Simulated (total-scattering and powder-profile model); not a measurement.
# What X-rays and neutrons weigh differently in VCu₃O₄

VCu₃O₄ (space group I4̄2m, No. 121); a = 4.591 Å and c = 9.038 Å (computed by DFT). Both functions were computed from this structure, cut at Q = 18 Å⁻¹.

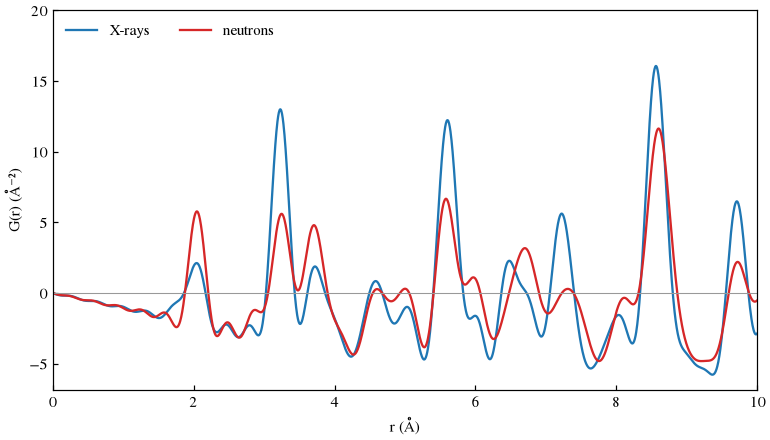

Every pair of atoms contributes at the same distance to both curves, but not with the same weight, since it counts by the product of what both atoms scatter. V–Cu pairs, nearest at 3.22 Å, have a weight of 2.12 with X-rays and −0.09 with neutrons (1 would be a pair of average scatterers). With a negative weight such pairs lower the curve where they lie. X-rays weigh atoms by their electrons (Cu 29, V 23 and O 8), neutrons by nuclear scattering lengths (Cu 7.7 fm, V −0.4 fm and O 5.8 fm). The structure is taken as given: this run doesn't tell whether it is the form that the compound takes at room conditions.
